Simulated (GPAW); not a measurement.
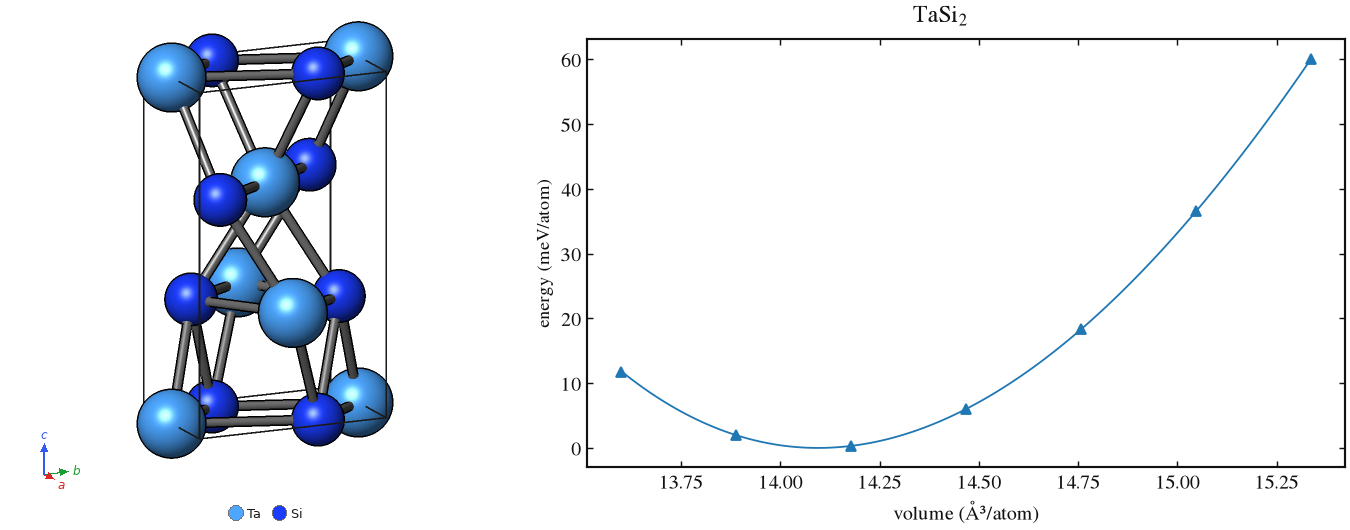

The picture above shows the energy against volume for TaSi₂, space group P6_422 (No. 181). The conventional cell is drawn beside the plot.

The given structure:
```xyz
9
Lattice="4.7839 0.0000 0.0000 -2.3920 4.1430 0.0000 0.0000 0.0000 6.5700" Properties=species:S:1:pos:R:3 pbc="T T T"
Ta   -1.1960    2.0715    2.1900
Ta    1.1960    2.0715    4.3800
Ta    2.3920    0.0000    0.0000
Si    1.1407    0.6586    2.1900
Si   -1.2512    3.4844    4.3800
Si    2.3920    2.8258    0.0000
Si    1.2512    3.4844    2.1900
Si    3.6432    0.6586    4.3800
Si    0.0000    1.3172    0.0000
```

Calculation (GPAW 26.7.0): PAW DFT in plane waves, on a grid or in atomic orbitals, no spin polarisation; energies at scaled volumes of the given cell, shape and fractions fixed, counted from the fit's minimum, third-order Birch-Murnaghan fit. Level: LDA.

- k mesh: 4×4×3
- occupations: Fermi–Dirac
- smearing width: 0.05 eV
- potentials: GPAW PAW data sets (gpaw data 1.2.1)
- wave cutoff: 600 eV
- program settings: basis pw

From this curve and the settings, what does the calculation give for the pressure at the same points?

The pressure falls from 7.88 GPa at volume 13.60 Å³/atom to −14.40 GPa at 15.34 Å³/atom, and changes sign near 14.10 Å³/atom.

```json
{"volume (Å³/atom)": "13.60", "pressure (GPa)": "7.88"}
{"volume (Å³/atom)": "13.89", "pressure (GPa)": "3.09"}
{"volume (Å³/atom)": "14.18", "pressure (GPa)": "-1.22"}
{"volume (Å³/atom)": "14.47", "pressure (GPa)": "-5.07"}
{"volume (Å³/atom)": "14.76", "pressure (GPa)": "-8.53"}
{"volume (Å³/atom)": "15.05", "pressure (GPa)": "-11.63"}
{"volume (Å³/atom)": "15.34", "pressure (GPa)": "-14.40"}
```

Caveats: shape and atomic fractions are frozen while scaling, which makes layered, chain and framework solids too stiff.

Timing: the LDA equation of state behind this (9 atoms in its input) took 9.5 min on one thread of Arm Neoverse V2. The host was shared with other jobs, which can slow a run.
